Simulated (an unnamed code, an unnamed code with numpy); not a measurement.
# Carriers in MgO (Periclase), part 2 of 2

Aim: where do the bands of MgO (Periclase) have their extrema, how heavy are electrons and holes, and what Seebeck coefficient follows?

unnamed code; DFT PBEsol, scalar-relativistic, plane waves, norm-conserving pseudopotentials.

So far, gap on the ground-state mesh (eV): step 2 (a first look on a coarse mesh) 4.63; step 5 (k-mesh 10×10×10, smearing width 0.01 eV, other band count) 4.63.

The database entry behind the starting cell differs from later determinations by our own check (about 0.1 % long), so it need not match the best structure at ambient conditions.

### 6. Transport from the interpolated bands

Boltzmann transport with one relaxation time: doping only moves the chemical potential, and τ drops out of the Seebeck and Hall coefficients.

This step: DFT PBEsol, scalar-relativistic, plane waves, norm-conserving pseudopotentials (unnamed code with numpy post-processing).

This step gave:

```
hole density-of-states mass at 300 K     : 5.19 m_e, all valleys
electron density-of-states mass at 300 K : 0.351 m_e, all valleys; rough where light
gap used                                 : 4.631 eV
```

Rigid bands, constant relaxation time; rows that the mesh does not resolve are left out; x, y and z agree. Transport, by row, the first 40 of 46 rows:

```tsv
T (K)	doping (cm^-3, + holes)	mu - E_VBM (eV)	S x (uV/K)	sigma/tau x (1/(Ω m s))	kappa_e/tau x (W/(m K s))	S² sigma/tau x (W/(m K² s))	R_H, B along z (cm³/C)	Lorenz number (1e-8 V²/K²)	conductivity mass (m_e)	minority/majority carriers	mean S with tau ~ 1/DOS (uV/K)
300	-1.00e21	5.499	-11.9	5.62e19	4.13e14	7.91e9	-0.00624	2.45	0.502	1.20e-93	-4.1
300	-3.00e20	5.059	-25	2.02e19	1.46e14	1.26e10	-0.0208	2.42	0.419	1.00e-85	-6.5
300	-1.00e20	4.845	-48.7	7.40e18	5.18e13	1.76e10	-0.0624	2.33	0.381	1.20e-81	-31.4
300	-3.00e19	4.723	-100.3	2.33e18	1.50e13	2.35e10	-0.208	2.14	0.363	4.40e-79	-71.8
300	-3.00e18	4.621	-267	2.39e17	1.34e12	1.70e10	-2.07	1.87	0.354	2.30e-76	-221.7
300	-1.00e18	4.59	-358.9	7.96e16	4.41e11	1.03e10	-6.23	1.84	0.354	2.30e-75	-310.9
300	-1.00e17	4.529	-556.1	7.96e15	4.38e10	2.46e9	-62.3	1.83	0.354	2.50e-73	-506.6
300	1.00e17	0.2067	910.4	1.23e15	6.85e9	1.02e9	81.7	1.85	2.28	2.50e-73	862.5
300	1.00e18	0.1472	712	1.23e16	6.85e10	6.25e9	8.17	1.85	2.28	2.50e-75	664.1
300	3.00e18	0.1187	617.4	3.70e16	2.05e11	1.41e10	2.72	1.85	2.28	2.80e-76	569.6
300	1.00e19	0.0874	513.8	1.23e17	6.85e11	3.26e10	0.816	1.85	2.28	2.50e-77	466.2
300	3.00e19	0.0584	419.6	3.70e17	2.06e12	6.52e10	0.272	1.86	2.28	2.70e-78	372.5
300	1.00e20	0.0252	317.4	1.24e18	6.94e12	1.25e11	0.081	1.87	2.28	2.20e-79	272
300	3.00e20	-0.0089	227	3.72e18	2.13e13	1.92e11	0.0267	1.91	2.27	2.00e-80	185.4
300	1.00e21	-0.0592	137	1.24e19	7.61e13	2.33e11	0.00782	2.04	2.27	8.50e-82	102.5
600	-1.00e21	5.495	-24.3	5.61e19	8.12e14	3.32e10	-0.00624	2.41	0.502	6.10e-47	-8
600	-3.00e20	5.053	-49.3	2.00e19	2.81e14	4.88e10	-0.0208	2.33	0.422	1.00e-42	-21.1
600	-1.00e20	4.834	-93.5	7.29e18	9.45e13	6.37e10	-0.0625	2.16	0.387	2.20e-40	-62.4
600	-3.00e19	4.701	-169.2	2.28e18	2.70e13	6.52e10	-0.208	1.97	0.371	9.60e-39	-130.2
600	-1.00e19	4.621	-254	7.69e17	8.69e12	4.97e10	-0.625	1.88	0.366	1.30e-37	-210.4
600	-3.00e18	4.551	-354.2	2.32e17	2.57e12	2.91e10	-2.08	1.85	0.365	1.70e-36	-308.3
600	-1.00e18	4.492	-447.8	7.74e16	8.52e11	1.55e10	-6.24	1.83	0.364	1.60e-35	-401.1
600	-1.00e17	4.372	-645.8	7.74e15	8.50e10	3.23e9	-62.4	1.83	0.364	1.70e-33	-598.7
600	1.00e17	0.4693	1001	1.22e15	1.38e10	1.23e9	77	1.88	2.3	1.70e-33	951.5
600	1.00e18	0.3502	802.2	1.22e16	1.38e11	7.88e9	7.7	1.88	2.3	1.70e-35	753.1
600	3.00e18	0.2934	707.6	3.67e16	4.13e11	1.84e10	2.57	1.88	2.3	1.90e-36	658.4
600	1.00e19	0.231	603.9	1.22e17	1.38e12	4.46e10	0.77	1.88	2.3	1.70e-37	554.8
600	3.00e19	0.1738	509.4	3.67e17	4.14e12	9.53e10	0.256	1.88	2.3	1.80e-38	460.4
600	1.00e20	0.1101	406.2	1.22e18	1.38e13	2.02e11	0.0768	1.89	2.3	1.60e-39	357.6
600	3.00e20	0.0494	313.3	3.67e18	4.19e13	3.60e11	0.0255	1.9	2.3	1.70e-40	265.6
600	1.00e21	-0.0265	215.5	1.22e19	1.44e14	5.66e11	0.00754	1.97	2.31	1.10e-41	170.2
900	-3.00e20	5.044	-72.8	1.98e19	3.99e14	1.05e11	-0.0209	2.24	0.427	3.20e-28	-36.4
900	-1.00e20	4.816	-130.6	7.14e18	1.32e14	1.22e11	-0.0626	2.05	0.395	1.80e-26	-90
900	-3.00e19	4.663	-216.6	2.22e18	3.82e13	1.04e11	-0.209	1.91	0.381	4.30e-25	-171.8
900	-1.00e19	4.559	-305.5	7.47e17	1.25e13	6.98e10	-0.626	1.86	0.377	4.90e-24	-258.5
900	-3.00e18	4.46	-407.2	2.25e17	3.72e12	3.73e10	-2.09	1.84	0.376	5.90e-23	-359.1
900	-1.00e18	4.372	-501.3	7.51e16	1.24e12	1.89e10	-6.26	1.83	0.375	5.40e-22	-452.9
900	-1.00e17	4.193	-699.4	7.52e15	1.24e11	3.68e9	-62.6	1.83	0.375	5.50e-20	-650.9
900	1.00e17	0.7538	1056	1.20e15	2.05e10	1.34e9	73.7	1.9	2.35	5.50e-20	1002
900	1.00e18	0.5752	857.9	1.20e16	2.05e11	8.83e9	7.37	1.9	2.35	5.50e-22	804.1
```

Mean of the diagonal. The Seebeck coefficient by p-type doping:

```tsv
p-type doping (cm^-3)	300 K (μV/K)	600 K (μV/K)	900 K (μV/K)
1.0e17	910	1001	1056
1.0e18	712	802	858
3.0e18	617	708	763
1.0e19	514	604	660
3.0e19	420	509	565
1.0e20	317	406	462
3.0e20	227	313	368
1.0e21	137	216	268
```

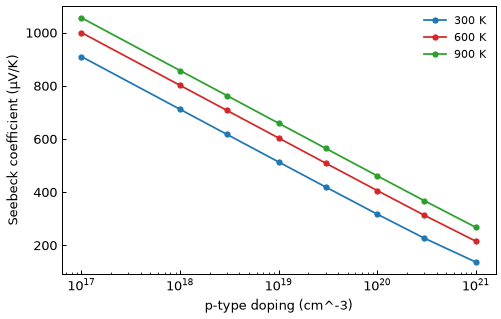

Seebeck coefficient against p-type doping.

The density of states by energy, zero at the valence-band maximum; read off at these points:

```tsv
energy (eV)	density of states (states/eV/cell)
-1.50	1.60
-1.00	2.65
-0.70	2.96
-0.50	1.67
0.00	0.0985
0.50	0
1.00	0
1.50	0
2.00	0
2.50	0
3.00	0
3.50	0
4.00	0
4.50	0
5.00	0.0195
5.50	0.037
6.00	0.0665
```

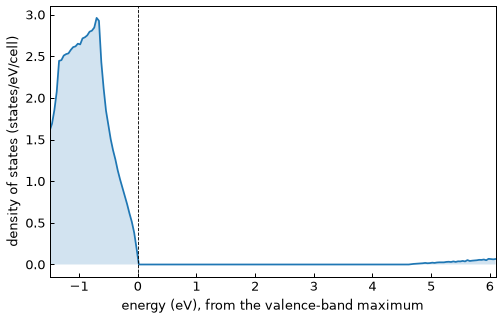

Density of states, plotted against energy.

Settings: bands on 20×20×20 points, 1607 star functions (5 a point), sums on 120×120×120; no shift of the gap.

The thermal density-of-states mass of electrons, 0.35 mₑ, agrees with 0.34 mₑ from the curvature and the valley count.

### 7. Outcome

```yaml
gap: 4.631 eV, direct
valence_band_maximum: Γ
conduction_band_minimum: Γ
electron_masses_m: 0.343, 0.343, 0.343
hole_masses_along_100_from_the_top_branch_down_m: 2.1, 2.1, 0.385
hole_masses_along_111_from_the_top_branch_down_m: 3.66, 3.66, 0.333
seebeck_coefficient_at_300_k_p_type_1e19_cm_minus3_x_y_z: 514, 514, 514 µV/K
```

MgO (Periclase) has a direct gap of 4.63 eV at this level, from Γ to Γ, with conductivity masses of 0.34 mₑ (from the curvature) for electrons and 2.3 mₑ (thermal average) for holes. The conduction valley is nearly isotropic. The valence top is 3-fold degenerate, so holes have several branches whose masses depend on direction. At 1e20 cm⁻³ and 300 K the power factor over τ is larger for holes, by a factor of 7.1; equal relaxation times are assumed, which favours heavy bands. Between 1e17 and 1e18 cm⁻³ the Seebeck coefficient of holes falls by 198 µV/K, the (k/e) ln 10 = 198 µV/K a decade of a non-degenerate gas. Semilocal functionals usually give gaps that are too small, and light masses that are too light along with them. Without spin–orbit coupling the valence top is threefold; the coupling would split off one band and change the heavy-hole masses.

Comparison with the measured values:

```
                 quantity  measured  PBEsol norm-conserving
band gap (least gap) (eV)      7.83         4.63 (-3.20 eV)
```

Measured values from arxiv:0908.1581 (2009).

Verdict: The band gap is off by -3.20 eV: a clear miss. Local and semilocal functionals usually give gaps below the measured ones. Zero-point and thermal motion shift the measured gap.

Measured cost of this study's runs, whether or not they are used above (unnamed code, PBEsol, MgO, 2 atoms, cutoff 1142.9 eV), all on 4 threads of Arm Neoverse V1, shared host:

| run | k-mesh | dense mesh | wall time |
| --- | --- | --- | --- |
| SCF | 8×8×8 | – | 1.2 s |
| SCF | 10×10×10 | – | 1.2 s |
| SCF, dense-mesh levels and bands, from a saved state | 10×10×10 | 20×20×20 | 3.4 s |
| SCF and states at listed k-points, from a saved state | 10×10×10 | – | 1.8 s |

[Launcher and loader lines and one remark on files are left out of these logs.]

[Logs are printed without paths, hosts, clocks, repeated set-up lines and the standing remarks that a program may print on its own settings, such as how far it seeks lower states.]

[Hosts, paths, dates, database ids (printed as entryN), source tags and the programs' standing remarks are cut or masked in the printed files.]
